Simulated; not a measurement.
LiBr (Fm-3m): refractive index against wavelength

The refractive index of LiBr (Fm-3m) below the direct gap (4.94 eV on the mesh) is read from one computed spectrum, n = √(Re ε).

The structure is cubic, space group Fm-3m (No. 225). Conventional cell: a = 5.501 Å, b = 5.501 Å, c = 5.501 Å, α = 90.00°, β = 90.00°, γ = 90.00°. Around Br on site b lie 6 Li at 2.75 Å. Li on site a is surrounded by 6 Br at 2.75 Å.

Method: PBE, independent particles, k-mesh 10×10×10 with interpolation inside its cells, Gaussian parameter 0.15 eV.

Launch of the response step: `dft run input.yaml --threads 4 --pin off --max-ram 8192MiB --backend cpu --events-out ev --progress --plain --runs-dir out`. The run took 3 s, on 4 threads of Arm Neoverse V2, on a shared host.

| wavelength (nm) | photon energy E (eV) | n |
| --- | --- | --- |
| 850 | 1.459 | 1.9557 |
| 700 | 1.771 | 1.9673 |
| 633 | 1.959 | ? |
| 532 | 2.331 | 1.9952 |
| 450 | 2.755 | 2.0237 |
| 405 | 3.061 | 2.0490 |
| 365 | 3.397 | 2.0826 |

In the single-oscillator model n² − 1 = E₀E_d/(E₀² − E²), so 1/(n² − 1) = E₀/E_d − E²/(E₀E_d) is linear in E².

Working, on the rows shown:

| x = E² (eV²) | y = 1/(n² − 1) |
| --- | --- |
| 2.12762 | 0.354012 |
| 3.13716 | 0.348399 |
| 5.43137 | 0.335478 |
| 7.59115 | 0.323064 |
| 9.37179 | 0.312656 |
| 11.5384 | 0.29965 |

Means: x̄ = 6.5329, ȳ = 0.32888. Σ(x − x̄)(y − ȳ) = -0.3828, Σ(x − x̄)² = 66.39. Slope = -0.3828 / 66.39 = -0.005766; intercept = ȳ − slope · x̄ = 0.36655. Turned back into n, the line misses the rows shown by at most 0.00097.

What does the fit predict for the withheld row, and how well does it do?

At x = 3.8364 the line gives y = 0.34443, that is 1.9757. The run gave 1.9756, so the interpolation is off by 1.0e-04, 0.1 % of the range in the table.

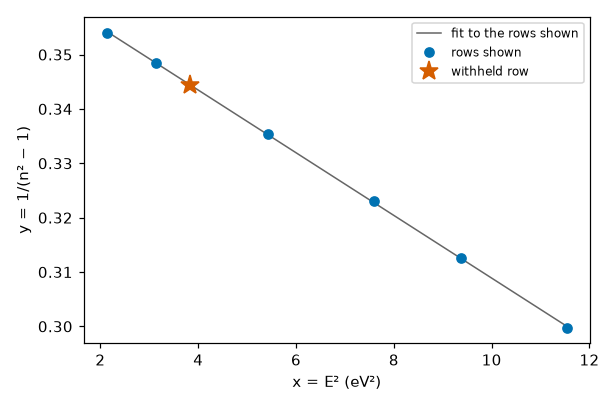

Refitted with all rows, the slope is -0.005768 and the intercept 0.36656. These give E₀ = √(intercept/−slope) = 7.97 eV and E_d = E₀/intercept = 21.7 eV; E₀ is 1.6 times the direct gap. The electronic limit at long wavelengths, without lattice vibrations, is n = √(1 + 1/intercept) = 1.931. Excitons are left out and so are local fields; PBE gaps are as a rule too small. Spin-orbit coupling is left out.
